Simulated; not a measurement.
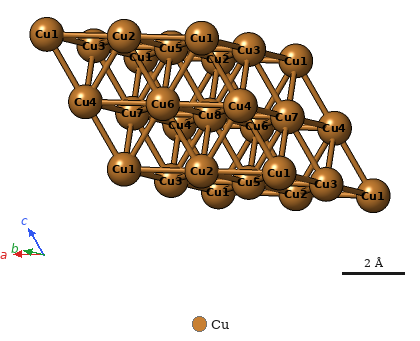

*The structure (ball-and-stick view of the cell of the calculation, seen at an oblique angle; atoms are numbered from 1 in the order of the input). An atom can appear more than once, as a periodic image.*

Near neighbours in the periodic cell (some may lie outside the picture): Cu has 12 Cu at 2.53 Å.

# Cu: single-point calculation

System: Cu (Fm-3m, 8 atoms in the cell).
Method: DFT r2SCAN, scalar-relativistic, plane waves, PAW, no spin polarisation.

The structure derives from an entry of the Crystallography Open Database. It belongs to a series of runs on one base structure; here: the relaxed cell repeated 8 times. Figures and captions count atoms from 1; the log counts them from 0 in places.

## Input file
```yaml
crystal:
  lattice:
    - [-3.5768798298, 3.5768798298, 0.0]
    - [-3.5768798298, 0.0, 3.5768798298]
    - [0.0, 3.5768798298, 3.5768798298]
  atoms:
    - { symbol: Cu, position: [0.0, 0.0, 0.0] }
    - { symbol: Cu, position: [0.5, 0.0, 0.0] }
    - { symbol: Cu, position: [0.0, 0.5, 0.0] }
    - { symbol: Cu, position: [0.0, 0.0, 0.5] }
    - { symbol: Cu, position: [0.5, 0.5, 0.0] }
    - { symbol: Cu, position: [0.5, 0.0, 0.5] }
    - { symbol: Cu, position: [0.0, 0.5, 0.5] }
    - { symbol: Cu, position: [0.5, 0.5, 0.5] }
basis:
  ecutwfc: 500
kpoints:
  mp_grid: { grid: [14, 14, 14] }
hamiltonian:
  xc: r2scan
scf:
  occupations: { method: gaussian, width: 0.15 }
output:
  forces: true
  stress: true
  eigenvalues: true
```

Run on 1 thread of Intel Xeon @ 2.50GHz (Skylake/Cascade Lake), 189 GiB of memory available, shared host.

Command:
```bash
dft run input.yaml --threads 1 --pin off --max-ram 2560MiB --backend cpu --events-out ev --progress --plain --runs-dir out
```

## The program's output
```
Engine: dft, x86_64-unknown-linux-gnu
Pseudopotentials: kind: paw
Pseudopotential: Cu, paw, valence charge 19, recommended cutoff 500 eV (meta_gga), Cu.paw
Functional definition: r2SCAN
  parameter k0 = 0.174
  parameter k1 = 0.065
  parameter a1 = 4.9479
  exchange = r2scan_x(k0 = k0, k1 = k1, a1 = a1)
  correlation = r2scan_c
Crystal: 8 atoms, lattice volume = 91.526 Å³
Basis set: ecut = 500 eV, 2277 PW (Γ), exchange–correlation on 160×160×160 points (64 copies of the dense FFT grid, shifted against one another)
Bands: 92, of which v1, the nominal top of the filled ones, is band 76 counted from 1 (75 counted from 0)
Symmetry: 384 space group operations
Space group: Fm-3m (ITA 225), of the structure as read, at distance tolerance 4.5e-5 Å
k-points: 104 of 2744
Non-local potential: Cu, projectors of the file, l = 0: 3, l = 1: 2, l = 2: 3, l = 3: 1
PAW form: soft (Blöchl's): semilocal exchange-correlation on the pseudo side does not see the compensation charge
PAW frozen core: Cu, regenerated for the run's functional (the file was generated under x = pbe(κ = 0.804, μ = 0.2195149727645171), c = pbe(β = 0.06672455060314922))
PAW one-centre angular grid: Cu, 590 points (default); XC on 160 Gauss nodes
Initial density: superposition of atomic densities (neutral atoms: chi_scale 0, normalization atom), corrected by the library's trained network
Initial wavefunctions: pseudopotential atomic-orbital guess
Functional: x = r2scan, c = r2scan; τ floored in thin density (d = 2e-4 eV/Å³)
SCF iter   1: F=—  HF=-53050.065929 eV  |F-HF|=—  |Δ(HF+E_count)|=         —  Δρ=4.02e-2  dr2=8.08e-1  dr2_τ=6.03e-3  ethr=1.77e-3  ⟨swp⟩=4.9  Hψ=30897  notcnv=0  defer=135
preconditioner: auto → Kerker (q_TF=auto, 2.969 Å⁻¹)  [metal: Δε(μ)=0.011 eV  Ē_g=11.301 eV  σ=0.150 eV  W_gap=0.04  n_scr=50 (ndim 8)  ℏωp=36.4 eV  f_vac=0.000  D(μ)=1.83/eV (n_scr^D=14)]
SCF iter   2: F=—  HF=-53049.976473 eV  |F-HF|=—  |Δ(HF+E_count)|=   8.95e-2  Δρ=1.04e-2  dr2=3.37e-2  dr2_τ=9.65e-3  ethr=5.32e-4  ⟨swp⟩=2.0  Hψ=16072  notcnv=0  defer=923
SCF iter   3: F=—  HF=-53049.932045 eV  |F-HF|=—  |Δ(HF+E_count)|=   4.44e-2  Δρ=9.46e-3  dr2=5.43e-2  dr2_τ=3.45e-4  ethr=2.22e-5  ⟨swp⟩=2.0  Hψ=17280  notcnv=0  defer=923
SCF iter   4: F=—  HF=-53049.918249 eV  |F-HF|=—  |Δ(HF+E_count)|=   1.38e-2  Δρ=1.63e-3  dr2=2.06e-3  dr2_τ=1.15e-4  ethr=2.22e-5  ⟨swp⟩=1.3  Hψ=11069  notcnv=0  defer=922
SCF iter   5: F=—  HF=-53049.919293 eV  |F-HF|=—  |Δ(HF+E_count)|=   1.04e-3  Δρ=7.07e-4  dr2=3.84e-4  dr2_τ=6.11e-6  ethr=1.35e-6  ⟨swp⟩=2.0  Hψ=13190  notcnv=0  defer=922
SCF iter   6: F=—  HF=-53049.919294 eV  |F-HF|=—  |Δ(HF+E_count)|=   1.39e-6  Δρ=1.18e-4  dr2=1.20e-5  dr2_τ=1.31e-7  ethr=2.53e-7  ⟨swp⟩=2.0  Hψ=12791  notcnv=0  defer=922
SCF iter   7: F=—  HF=-53049.919265 eV  |F-HF|=—  |Δ(HF+E_count)|=   2.91e-5  Δρ=4.06e-5  dr2=1.08e-6  dr2_τ=7.11e-9  ethr=7.87e-9  ⟨swp⟩=2.0  Hψ=13170  notcnv=0  defer=922
SCF iter   8: F=-53049.919265 eV  HF=-53049.919265 eV  |F-HF|=3.07e-8  |Δ(HF+E_count)|=   3.00e-7  Δρ=1.00e-5  dr2=6.06e-8  dr2_τ=1.81e-10  ethr=6.58e-11  ⟨swp⟩=7.0  Hψ=43762  notcnv=0
SCF 1 converged in 8 iterations: F = -53049.919265 eV  dr2 = 6.06e-8
  greatest PAW one-centre occupation: 1.000 electrons in one spin orbital (limit 2), on the Cu atom at site 7 (counted from 0), in its partial waves of l = 0
SCF converged after 8 iterations
Free energy (F): -53049.919265 eV
Harris-Foulkes:  -53049.919265 eV  (|F-HF|=3.07e-8)
Internal energy: -53049.898004 eV  (E = F + TS)
E sigma→0 (E₀):  -53049.908635 eV
Entropy (-TS):   -0.021261 eV (-2.658 meV/atom)
Fermi energy:    17.272017 eV
--- Per-component energies (eV) ---
  E_band       = -2998.645960
  E_kinetic    = 2400.176179
  E_local      = -32016.897584  (includes V_loc(G=0)·N_el)
  E_nonlocal   = 3162.665702
  E_hartree    = 14155.432508
  E_xc         = -671.496081
  E_vxc        = -999.046847  (∫ρ·V_xc dr)
  E_paw        = -13424.689029  (= ΣΔE_a)
  E_vpaw       = -3928.403679  (= ΣTr[D̂ρ^β])
  E_aug_tail   = 0.001233  (compensation charges beyond the density's cutoff)
  E_vtau       = 71.937230  (kinetic-family band-sum trace: ∫τ·v_τ [+ j·A + Jᵃ·Aᵃ] dr)
  E_ewald      = -26652.682068
  E_core_change = -2.408864  (= ΣΔE_core)
  E_smearing   = -0.021261  (= −TS)
  E_closure    = 0.000000  (closes the sum)
  Σ components = -53049.919265   (vs F -53049.919265, Δ=0.00e0)
--- Forces (eV/Å), atoms counted from 1 ---
  atom   1  Cu    -0.00000000    -0.00000000     0.00000000
  atom   2  Cu    -0.00000000    -0.00000000    -0.00000000
  atom   3  Cu    -0.00000000    -0.00000000    -0.00000000
  atom   4  Cu    -0.00000000    -0.00000000    -0.00000000
  atom   5  Cu    -0.00000000     0.00000000    -0.00000000
  atom   6  Cu    -0.00000000    -0.00000000    -0.00000000
  atom   7  Cu    -0.00000000    -0.00000000    -0.00000000
  atom   8  Cu    -0.00000000     0.00000000    -0.00000000
  max |Σ_I F_I| component: 1.58e-27 eV/Å
--- Stress (GPa, compression-positive) ---
       -0.054252       0.000000      -0.000000
       -0.000000      -0.054252      -0.000000
       -0.000000       0.000000      -0.054252
  P = ⅓ Tr σ = -0.0543 GPa (-0.543 kbar)
--- Band table (eV; the first three rows and the last of 104) ---
  k-point 0: bands = ["-99.2679", "-99.2517", "-99.2517", "-99.2517", "-99.2517", "-99.2464", "-99.2464", "-99.2464", "-55.1457", "-55.1457", "-55.1457", "-55.1457", "-55.1395", "-55.1395", "-55.1395", "-55.0686", "-55.0686", "-55.0686", "-55.0686", "-55.0686", "-55.0686", "-55.0397", "-55.0397", "-55.0397", "-55.0397", "-55.0397", "-55.0397", "-55.0397", "-55.0397", "-55.0211", "-55.0211", "-55.0211", "7.2687", "11.8226", "11.8226", "11.8226", "11.8226", "11.9965", "11.9965", "11.9965", "12.5092", "12.5092", "12.5092", "13.9894", "13.9894", "13.9894", "13.9894", "13.9894", "13.9894", "13.9894", "13.9894", "14.0409", "14.0409", "14.0409", "14.9043", "14.9043", "15.4933", "15.4933", "15.4933", "15.5285", "15.5285", "15.5285", "15.5285", "15.5285", "15.5285", "15.5285", "15.5285", "15.6923", "15.6923", "15.6923", "15.6923", "15.6923", "15.6923", "16.0689", "16.0689", "16.0689", "16.0689", "18.7708", "18.7708", "18.7708", "21.3817", "21.3817", "21.3817", "21.3817", "24.8992", "24.8992", "24.8992", "31.1893", "31.1893", "31.1893", "31.1893", "31.1893"]
  k-point 1: bands = ["-99.2677", "-99.2519", "-99.2516", "-99.2516", "-99.2516", "-99.2464", "-99.2464", "-99.2464", "-55.1451", "-55.1451", "-55.1451", "-55.1442", "-55.1387", "-55.1387", "-55.1387", "-55.0691", "-55.0691", "-55.0691", "-55.0682", "-55.0682", "-55.0682", "-55.0406", "-55.0406", "-55.0406", "-55.0400", "-55.0400", "-55.0400", "-55.0394", "-55.0394", "-55.0227", "-55.0214", "-55.0214", "7.3183", "11.7940", "11.8465", "11.8465", "11.8465", "12.0123", "12.0123", "12.0123", "12.5231", "12.5231", "12.5231", "13.9712", "13.9712", "13.9712", "13.9961", "13.9961", "14.0062", "14.0062", "14.0062", "14.0297", "14.0506", "14.0506", "14.9003", "14.9003", "15.2760", "15.2760", "15.2760", "15.4791", "15.4791", "15.4791", "15.5129", "15.5129", "15.5295", "15.5295", "15.5295", "15.6248", "15.6248", "15.6248", "15.6817", "15.6817", "15.6817", "15.8318", "16.3328", "16.3328", "16.3328", "18.7568", "18.7568", "18.7568", "21.4349", "21.4349", "21.4349", "21.7411", "25.0502", "25.0502", "25.0502", "30.7911", "30.7911", "30.7911", "31.2609", "31.2609"]
  k-point 2: bands = ["-99.2671", "-99.2525", "-99.2514", "-99.2514", "-99.2514", "-99.2466", "-99.2466", "-99.2466", "-55.1431", "-55.1431", "-55.1431", "-55.1396", "-55.1365", "-55.1365", "-55.1365", "-55.0706", "-55.0706", "-55.0706", "-55.0672", "-55.0672", "-55.0672", "-55.0434", "-55.0434", "-55.0434", "-55.0411", "-55.0411", "-55.0411", "-55.0388", "-55.0388", "-55.0273", "-55.0220", "-55.0220", "7.4667", "11.6967", "11.9167", "11.9167", "11.9167", "12.0591", "12.0591", "12.0591", "12.5639", "12.5639", "12.5639", "13.9167", "13.9167", "13.9167", "13.9975", "14.0157", "14.0157", "14.0565", "14.0565", "14.0565", "14.0781", "14.0781", "14.8898", "14.8898", "14.8908", "14.8908", "14.8908", "15.2848", "15.4312", "15.4312", "15.4312", "15.4354", "15.4354", "15.4354", "15.4676", "15.4676", "15.5326", "15.5326", "15.5326", "15.6572", "15.6572", "15.6572", "16.7502", "16.7502", "16.7502", "18.7183", "18.7183", "18.7183", "21.5992", "21.5992", "21.5992", "22.6660", "25.4858", "25.4858", "25.4858", "29.8639", "29.8639", "29.8639", "31.4736", "31.4736"]
  k-point 103: bands = ["-99.2559", "-99.2559", "-99.2551", "-99.2551", "-99.2484", "-99.2484", "-99.2475", "-99.2475", "-55.1121", "-55.1121", "-55.1101", "-55.1101", "-55.0976", "-55.0976", "-55.0975", "-55.0975", "-55.0929", "-55.0929", "-55.0919", "-55.0919", "-55.0582", "-55.0582", "-55.0560", "-55.0560", "-55.0526", "-55.0526", "-55.0513", "-55.0513", "-55.0395", "-55.0395", "-55.0377", "-55.0377", "10.6716", "10.6716", "11.0087", "11.0087", "12.9727", "12.9727", "12.9824", "12.9824", "13.2518", "13.2518", "13.2730", "13.2730", "13.3154", "13.3154", "13.3576", "13.3576", "13.4872", "13.4872", "13.4963", "13.4963", "13.9631", "13.9631", "14.0691", "14.0691", "14.7374", "14.7374", "14.7566", "14.7566", "14.7694", "14.7694", "14.7776", "14.7776", "14.8222", "14.8222", "14.8293", "14.8293", "15.3119", "15.3119", "15.4562", "15.4562", "15.5323", "15.5323", "15.7953", "15.7953", "19.3159", "19.3159", "20.4565", "20.4565", "24.5899", "24.5899", "25.1523", "25.1523", "26.8860", "26.8860", "27.2376", "27.2376", "30.7356", "30.7356", "30.8635", "30.8635"]
```

## Results in brief

- outcome: converged
- space group (tolerance 0.01 Å): Fm-3m (225)
- electrons treated: 152
- free energy: −53049.9193 eV
- Fermi energy: 17.272 eV
- gap on the k-point mesh: none (metallic)
- pressure: −0.05 GPa
- largest force (length of the vector): under 0.001 eV/Å
- wall time: 2.6 min
- peak memory: 1.1 GiB
